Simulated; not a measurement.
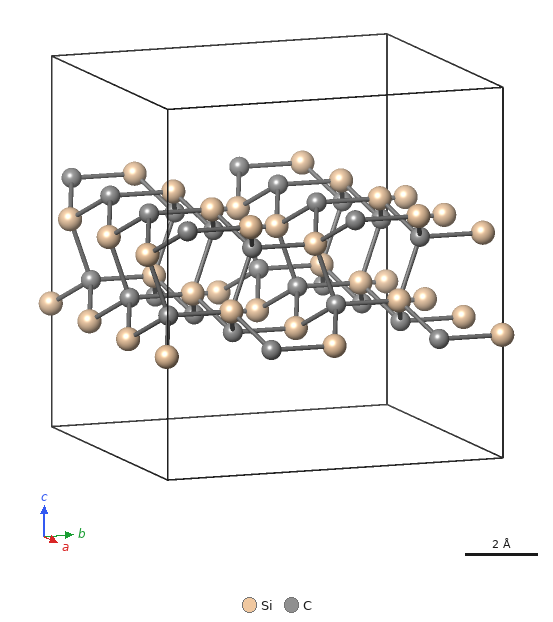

Figure 1. The starting structure (ball-and-stick view of the 3 × 2 repeat of the cell, with the vacuum cut short, seen slightly off an axis). An atom can appear more than once, as a periodic image. Near neighbours in the periodic cell (some may lie outside the picture): Si has 3 C at 1.87 to 1.89 Å; C has 3 Si at 1.87 to 1.89 Å; Si has 4 C at 1.87 to 1.89 Å; C has 4 Si at 1.87 to 1.89 Å.

## Geometry relaxation, with input and output: SiC (part 1 of 3)

- system: SiC (slab, 8 atoms in the cell)
- method: DFT LDA, scalar-relativistic, plane waves, PAW, PAW set soft_1, no spin polarisation

The structure derives from an entry of the Crystallography Open Database. The input holds or restrains some coordinates. Forces given for the steps count only the free coordinates.

The program's output
```
Warning: [file] the record states the generating functional pbe (its physics header spells it `PBE`), which answers neither for hamiltonian.xc's functional nor for the lda family's — results may be inconsistent (PPs are generated against a specific XC)
Warning: [file] the record states the generating functional pbe (its physics header spells it `PBE`), which answers neither for hamiltonian.xc's functional nor for the lda family's — results may be inconsistent (PPs are generated against a specific XC)
Engine: dft, aarch64-unknown-linux-gnu
Pseudopotentials: kind: paw
Pseudopotential: Si, paw, valence charge 4, recommended cutoff 420 eV (normal), [file]
Pseudopotential: C, paw, valence charge 4, recommended cutoff 420 eV (normal), [file]
Functional definition: SPW92
  exchange = slater_x
  correlation = pw_c
Crystal: 8 atoms, lattice volume = 268.747 Å³
Basis set: ecut = 420 eV, 5241 PW (Γ)
Bands: 24, of which v1, the nominal top of the filled ones, is band 16 counted from 1 (15 counted from 0)
Symmetry: 2 space group operations
k-points: 20 of 54 (time reversal used)
Non-local potential: Si, projectors of the file, l = 0: 2, l = 1: 2, l = 2: 1
Non-local potential: C, projectors of the file, l = 0: 2, l = 1: 2, l = 2: 1
PAW form: soft (Blöchl's): semilocal exchange-correlation on the pseudo side does not see the compensation charge
PAW frozen core: Si, regenerated for the run's functional, and the local potential with it (the file was generated under x = pbe(κ = 0.804, μ = 0.2195149727645171), c = pbe(β = 0.06672455060314922))
PAW frozen core: C, regenerated for the run's functional, and the local potential with it (the file was generated under x = pbe(κ = 0.804, μ = 0.2195149727645171), c = pbe(β = 0.06672455060314922))
PAW one-centre angular grid: Si, 110 points (default); XC on 64 Gauss nodes
PAW one-centre angular grid: C, 110 points (default); XC on 64 Gauss nodes
Initial density: superposition of atomic densities (neutral atoms: chi_scale 0, normalization atom)
Initial wavefunctions: pseudopotential atomic-orbital guess
Functional: x = slater, c = lda
SCF iter   1: F=—  HF=-3411.942093 eV  |F-HF|=—  |Δ(HF+E_count)|=         —  Δρ=8.85e-2  dr2=3.44e1  ethr=3.10e-3  p=0.000 e·Å  D=1.29e-14 V/Å  ΔV_dip=-0.00 eV  dr2_dipole=5.16e-9  V_vac-E_F(+/−)=8.20/8.20 eV  ⟨swp⟩=9.2  Hψ=3685  notcnv=0  defer=5
efield: sawtooth ramp at fractional position 0.9800 (placed from the atoms, in the widest stretch of the axis that holds none; the zero of the levels goes with the place), width 0.0400; the density the first Hamiltonian is built on has a dipole p = 0.000 e·Å; the dipole correction subtracts the counter field D = 1.29e-14 V/Å, which shifts the + side's vacuum level by -0.00 eV against the − side's; the planar-averaged density in the ramp window peaks in size at 1.4e-7 e/Å³
preconditioner: auto → Resta (q_TF=auto, 1.914 Å⁻¹)  ε∞=2.2  [insulator: Δε(μ)=2.820 eV  Ē_g=11.649 eV  σ=0.050 eV  W_gap=1.00  n_scr=28 (ndim 8)  ℏωp=12.8 eV  f_vac=0.556  D(μ)=0.00/eV (n_scr^D=0)  ε∞_Penn≈2.2  vacuum switching on, ρ_ref=9.8e-3 e/Å³]
SCF iter   2: F=—  HF=-3403.620096 eV  |F-HF|=—  |Δ(HF+E_count)|=    8.32e0  Δρ=4.37e-2  dr2=7.12e0  ethr=3.10e-3  p=0.000 e·Å  D=1.19e-5 V/Å  ΔV_dip=-0.00 eV  dr2_dipole=6.56e-8  V_vac-E_F(+/−)=5.20/5.20 eV  ⟨swp⟩=4.5  Hψ=1579  notcnv=0  defer=60
preconditioner: auto → LDOS  [insulator: Δε(μ)=0.155 eV  Ē_g=10.072 eV  σ=0.050 eV  W_gap=0.97  n_scr=28 (ndim 8)  ℏωp=12.8 eV  f_vac=0.565  D(μ)=0.29/eV (n_scr^D=2)  ε∞_Penn≈2.6  β→1.0]
SCF iter   3: F=—  HF=-3402.535867 eV  |F-HF|=—  |Δ(HF+E_count)|=    1.08e0  Δρ=1.04e-2  dr2=6.36e-1  ethr=3.10e-3  p=-0.000 e·Å  D=-3.35e-6 V/Å  ΔV_dip=0.00 eV  dr2_dipole=6.06e-10  V_vac-E_F(+/−)=5.59/5.59 eV  ⟨swp⟩=3.7  Hψ=1158  notcnv=0  defer=52
SCF iter   4: F=—  HF=-3402.415640 eV  |F-HF|=—  |Δ(HF+E_count)|=   1.20e-1  Δρ=3.16e-3  dr2=5.03e-2  ethr=1.99e-3  p=-0.000 e·Å  D=-2.03e-6 V/Å  ΔV_dip=0.00 eV  dr2_dipole=5.70e-11  V_vac-E_F(+/−)=5.10/5.10 eV  ⟨swp⟩=3.9  Hψ=849  notcnv=0  defer=52
SCF iter   5: F=—  HF=-3402.403911 eV  |F-HF|=—  |Δ(HF+E_count)|=   1.17e-2  Δρ=8.99e-4  dr2=2.50e-3  ethr=1.57e-4  p=0.000 e·Å  D=5.19e-8 V/Å  ΔV_dip=-0.00 eV  dr2_dipole=5.06e-11  V_vac-E_F(+/−)=5.12/5.12 eV  ⟨swp⟩=3.0  Hψ=922  notcnv=0  defer=51
SCF iter   6: F=—  HF=-3402.403640 eV  |F-HF|=—  |Δ(HF+E_count)|=   2.71e-4  Δρ=2.78e-4  dr2=2.61e-4  ethr=7.80e-6  p=-0.000 e·Å  D=-2.97e-7 V/Å  ΔV_dip=0.00 eV  dr2_dipole=9.85e-12  V_vac-E_F(+/−)=5.10/5.10 eV  ⟨swp⟩=2.3  Hψ=768  notcnv=0  defer=51
SCF iter   7: F=-3402.403679 eV  HF=-3402.403675 eV  |F-HF|=3.50e-6  |Δ(HF+E_count)|=   3.48e-5  Δρ=4.47e-5  dr2=8.49e-6  ethr=7.03e-8  p=-0.000 e·Å  D=-5.92e-8 V/Å  ΔV_dip=0.00 eV  dr2_dipole=8.14e-12  V_vac-E_F(+/−)=5.11/5.11 eV  ⟨swp⟩=25.6  Hψ=6773  notcnv=0
SCF 1 converged in 7 iterations: F = -3402.403679 eV  dr2 = 8.49e-6
  greatest PAW one-centre occupation: 0.650 electrons in one spin orbital (limit 2), on the C atom at site 5 (counted from 0), in its partial waves of l = 0
relax step   1: F+E_penalty+E_count = -3402.40367861 eV  Δ(F+E_penalty+E_count) = +0.000e0 eV  max|allowed force component| = 2.389e0 eV/Å  Δτ_max = 0.0000 Å  (7 SCF iters, dr2 threshold 2.25e-5 eV, accepted)
Initial density: handed on by an earlier stage of this run
Initial wavefunctions: those handed on with the density
iter 1 solved again at ethr=5.32e-4 eV; its pass at ethr=3.10e-3 eV (dr2=1.70e-1 eV) is discarded
SCF iter   1: F=—  HF=-3402.919214 eV  |F-HF|=—  |Δ(HF+E_count)|=         —  Δρ=6.53e-3  dr2=1.75e-1  ethr=5.32e-4  p=-0.000 e·Å  D=-5.95e-8 V/Å  ΔV_dip=0.00 eV  dr2_dipole=6.55e-3  V_vac-E_F(+/−)=5.10/5.10 eV  ⟨swp⟩=2.5  Hψ=2514  notcnv=0  defer=52
efield: sawtooth ramp at fractional position 0.9800 (handed on by an earlier solve), width 0.0400; the density the first Hamiltonian is built on has a dipole p = -0.000 e·Å; the dipole correction subtracts the counter field D = -5.95e-8 V/Å, which shifts the + side's vacuum level by +0.00 eV against the − side's; the planar-averaged density in the ramp window peaks in size at 8.6e-7 e/Å³
preconditioner: auto → Resta (q_TF=auto, 1.914 Å⁻¹)  ε∞=2.6  [insulator: Δε(μ)=0.447 eV  Ē_g=10.243 eV  σ=0.050 eV  W_gap=1.00  n_scr=28 (ndim 8)  ℏωp=12.8 eV  f_vac=0.579  D(μ)=0.00/eV (n_scr^D=0)  ε∞_Penn≈2.6  vacuum switching on, ρ_ref=7.6e-3 e/Å³]
SCF iter   2: F=—  HF=-3402.884228 eV  |F-HF|=—  |Δ(HF+E_count)|=   3.50e-2  Δρ=2.83e-3  dr2=3.62e-2  ethr=5.32e-4  p=0.028 e·Å  D=1.87e-2 V/Å  ΔV_dip=-0.33 eV  dr2_dipole=4.13e-3  V_vac-E_F(+/−)=4.83/5.16 eV  ⟨swp⟩=3.0  Hψ=886  notcnv=0  defer=52
SCF iter   3: F=—  HF=-3402.878086 eV  |F-HF|=—  |Δ(HF+E_count)|=   6.14e-3  Δρ=1.29e-3  dr2=5.70e-3  ethr=1.13e-4  p=0.011 e·Å  D=7.31e-3 V/Å  ΔV_dip=-0.13 eV  dr2_dipole=6.25e-4  V_vac-E_F(+/−)=4.97/5.10 eV  ⟨swp⟩=2.1  Hψ=737  notcnv=0  defer=52
SCF iter   4: F=—  HF=-3402.878066 eV  |F-HF|=—  |Δ(HF+E_count)|=   1.97e-5  Δρ=9.04e-4  dr2=7.88e-3  ethr=1.78e-5  p=0.019 e·Å  D=1.27e-2 V/Å  ΔV_dip=-0.22 eV  dr2_dipole=2.48e-3  V_vac-E_F(+/−)=4.93/5.16 eV  ⟨swp⟩=2.4  Hψ=699  notcnv=0  defer=52
SCF iter   5: F=—  HF=-3402.877073 eV  |F-HF|=—  |Δ(HF+E_count)|=   9.93e-4  Δρ=2.35e-4  dr2=1.41e-4  ethr=1.78e-5  p=0.011 e·Å  D=7.58e-3 V/Å  ΔV_dip=-0.13 eV  dr2_dipole=4.61e-7  V_vac-E_F(+/−)=4.98/5.12 eV  ⟨swp⟩=1.7  Hψ=591  notcnv=0  defer=52
SCF iter   6: F=-3402.877055 eV  HF=-3402.877067 eV  |F-HF|=1.24e-5  |Δ(HF+E_count)|=   6.18e-6  Δρ=8.67e-5  dr2=2.64e-5  ethr=3.13e-7  p=0.011 e·Å  D=7.10e-3 V/Å  ΔV_dip=-0.12 eV  dr2_dipole=1.86e-6  V_vac-E_F(+/−)=4.99/5.12 eV  ⟨swp⟩=22.9  Hψ=6043  notcnv=0
SCF 2 converged in 6 iterations: F = -3402.877055 eV  dr2 = 2.64e-5
  greatest PAW one-centre occupation: 0.652 electrons in one spin orbital (limit 2), on the C atom at site 5 (counted from 0), in its partial waves of l = 0
relax step   2: F+E_penalty+E_count = -3402.87705453 eV  Δ(F+E_penalty+E_count) = -4.734e-1 eV  max|allowed force component| = 1.523e0 eV/Å  Δτ_max = 0.1657 Å  (6 SCF iters, dr2 threshold 1.00e-4 eV, accepted)
iter 1 solved again at ethr=2.29e-3 eV; its pass at ethr=3.10e-3 eV (dr2=7.32e-1 eV) is discarded
SCF iter   1: F=—  HF=-3403.254846 eV  |F-HF|=—  |Δ(HF+E_count)|=         —  Δρ=1.28e-2  dr2=7.43e-1  ethr=2.29e-3  p=0.011 e·Å  D=7.10e-3 V/Å  ΔV_dip=-0.12 eV  dr2_dipole=4.15e-2  V_vac-E_F(+/−)=4.94/5.06 eV  ⟨swp⟩=1.0  Hψ=2645  notcnv=0  defer=32
efield: sawtooth ramp at fractional position 0.9800 (handed on by an earlier solve), width 0.0400; the density the first Hamiltonian is built on has a dipole p = 0.011 e·Å; the dipole correction subtracts the counter field D = 7.10e-3 V/Å, which shifts the + side's vacuum level by -0.12 eV against the − side's; the planar-averaged density in the ramp window peaks in size at 5.2e-7 e/Å³
preconditioner: auto → Resta (q_TF=auto, 1.914 Å⁻¹)  ε∞=2.6  [insulator: Δε(μ)=0.508 eV  Ē_g=10.257 eV  σ=0.050 eV  W_gap=1.00  n_scr=28 (ndim 8)  ℏωp=12.8 eV  f_vac=0.578  D(μ)=0.00/eV (n_scr^D=0)  ε∞_Penn≈2.6  vacuum switching on, ρ_ref=7.6e-3 e/Å³]
SCF iter   2: F=—  HF=-3403.089704 eV  |F-HF|=—  |Δ(HF+E_count)|=   1.65e-1  Δρ=5.41e-3  dr2=3.22e-1  ethr=2.29e-3  p=-0.058 e·Å  D=-3.92e-2 V/Å  ΔV_dip=0.69 eV  dr2_dipole=1.10e-1  V_vac-E_F(+/−)=5.50/4.82 eV  ⟨swp⟩=3.2  Hψ=869  notcnv=0  defer=34
SCF iter   3: F=—  HF=-3403.059600 eV  |F-HF|=—  |Δ(HF+E_count)|=   3.01e-2  Δρ=4.00e-3  dr2=1.58e-1  ethr=1.00e-3  p=0.027 e·Å  D=1.83e-2 V/Å  ΔV_dip=-0.32 eV  dr2_dipole=4.38e-2  V_vac-E_F(+/−)=4.85/5.17 eV  ⟨swp⟩=3.5  Hψ=892  notcnv=0  defer=59
SCF iter   4: F=—  HF=-3403.037775 eV  |F-HF|=—  |Δ(HF+E_count)|=   2.18e-2  Δρ=1.86e-3  dr2=1.85e-2  ethr=4.93e-4  p=0.007 e·Å  D=4.76e-3 V/Å  ΔV_dip=-0.08 eV  dr2_dipole=3.09e-3  V_vac-E_F(+/−)=4.94/5.02 eV  ⟨swp⟩=2.5  Hψ=640  notcnv=0  defer=57
SCF iter   5: F=—  HF=-3403.034802 eV  |F-HF|=—  |Δ(HF+E_count)|=   2.97e-3  Δρ=5.73e-4  dr2=1.21e-3  ethr=5.79e-5  p=0.003 e·Å  D=2.03e-3 V/Å  ΔV_dip=-0.04 eV  dr2_dipole=8.62e-5  V_vac-E_F(+/−)=4.95/4.98 eV  ⟨swp⟩=2.6  Hψ=827  notcnv=0  defer=57
SCF iter   6: F=—  HF=-3403.034636 eV  |F-HF|=—  |Δ(HF+E_count)|=   1.66e-4  Δρ=2.11e-4  dr2=1.04e-4  ethr=3.77e-6  p=0.003 e·Å  D=1.86e-3 V/Å  ΔV_dip=-0.03 eV  dr2_dipole=8.90e-8  V_vac-E_F(+/−)=4.94/4.98 eV  ⟨swp⟩=2.5  Hψ=713  notcnv=0  defer=57
SCF iter   7: F=-3403.034631 eV  HF=-3403.034635 eV  |F-HF|=4.31e-6  |Δ(HF+E_count)|=   8.12e-7  Δρ=7.09e-5  dr2=1.69e-5  ethr=3.13e-7  p=0.003 e·Å  D=2.13e-3 V/Å  ΔV_dip=-0.04 eV  dr2_dipole=1.85e-9  V_vac-E_F(+/−)=4.94/4.97 eV  ⟨swp⟩=23.2  Hψ=5973  notcnv=0
SCF 3 converged in 7 iterations: F = -3403.034631 eV  dr2 = 1.69e-5
  greatest PAW one-centre occupation: 0.654 electrons in one spin orbital (limit 2), on the C atom at site 7 (counted from 0), in its partial waves of l = 0
relax step   3: F+E_penalty+E_count = -3403.03463061 eV  Δ(F+E_penalty+E_count) = -1.576e-1 eV  max|allowed force component| = 8.059e-1 eV/Å  Δτ_max = 0.1980 Å  (7 SCF iters, dr2 threshold 1.00e-4 eV, accepted)
iter 1 solved again at ethr=1.33e-3 eV; its pass at ethr=3.10e-3 eV (dr2=4.26e-1 eV) is discarded
```

Cost: a run of the LDA relaxation behind this (8 atoms in its input) needed 79 s on one thread of Intel Xeon Platinum 8488C (Sapphire Rapids), with a peak memory of 0.48 GiB. Command: `dft run input.yaml --threads 1 --pin off --max-ram 3072MiB --backend cpu --events-out ev --progress --plain --runs-dir out`. The host was shared, so the time is rough. The program was a development build.
